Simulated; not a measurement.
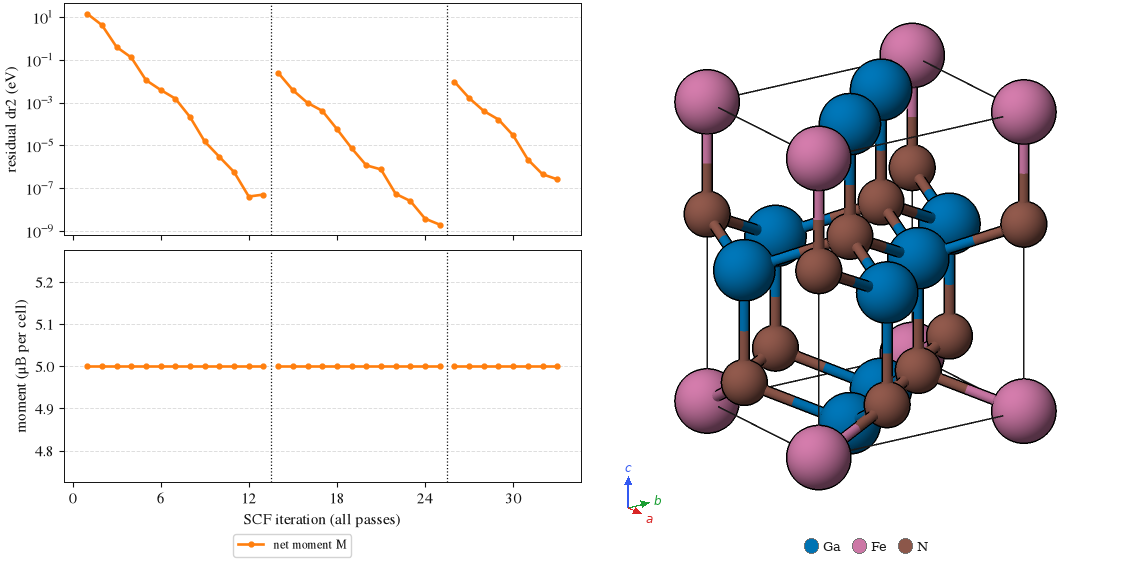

Beside the plot: the structure in its conventional cell.

The plot shows the SCF iterations of a calculation: density residual dr2, magnetic moments. Each stretch between dotted lines is the SCF of one geometry step of a relaxation. dr2 is the charge part; the magnetisation has a residual of its own.

Program: an electronic-structure code.

```
crystal:
  lattice:
    - [0.0, 0.0, -5.2096681988]
    - [-4.7601123902, -2.7482521699, 0.0]
    - [0.0, 5.4965043397, 0.0]
  atoms:
    - { symbol: Ga, position: [0.5000774701, 0.3333333333, 0.3333333333] }
    - { symbol: Ga, position: [0.5000774701, 0.6666666667, 0.0] }
    - { symbol: Ga, position: [0.5000774701, 0.0, 0.6666666667] }
    - { symbol: Fe, position: [7.74701e-05, 0.6666666667, 0.6666666667], spin: 4.0 }
    - { symbol: Ga, position: [7.74701e-05, 0.0, 0.3333333333] }
    - { symbol: Ga, position: [7.74701e-05, 0.3333333333, 0.0] }
    - { symbol: "N", position: [0.1249225299, 0.3333333333, 0.3333333333] }
    - { symbol: "N", position: [0.1249225299, 0.6666666667, 0.0] }
    - { symbol: "N", position: [0.1249225299, 0.0, 0.6666666667] }
    - { symbol: "N", position: [0.6249225299, 0.6666666667, 0.6666666667] }
    - { symbol: "N", position: [0.6249225299, 0.0, 0.3333333333] }
    - { symbol: "N", position: [0.6249225299, 0.3333333333, 0.0] }
basis:
  ecutwfc: 420
kpoints:
  mp_grid: { grid: [8, 12, 12] }
hamiltonian:
  xc: pbe
scf:
  occupations: { method: gaussian, width: 0.1 }
output:
  forces: true
  stress: true
  eigenvalues: true
  populations: true
magnetization:
  spin_polarized: true
relax:
  adjacent_minimum: "off"
  f_tol: 0.015
  max_steps: 60
  cell: { stress_tol: 0.15 }
```

Run as:
```bash
dft run input.yaml --threads 2 --pin off --max-ram 5120MiB --backend cpu --events-out ev --progress --plain --runs-dir out
```

**How did this run end?**

It was still iterating, at step 33, when the time limit ended it. There are 3 passes, of 13, 12 and 8 iterations. In pass 3, the residual is still falling at the last step (down to 2.6 × 10⁻⁷).

**How do the moments develop?**

The net moment stays at 5.0 μB per cell, though in an unconverged run this needn't be final.

Cost: the PBE cell relaxation behind this (12 atoms in its input) was stopped at its time limit after 4.7 min of wall time on 2 threads of Intel Xeon 6975P-C (Granite Rapids), with a peak memory of 1.8 GiB. The host was shared with other jobs. The program was a development build.
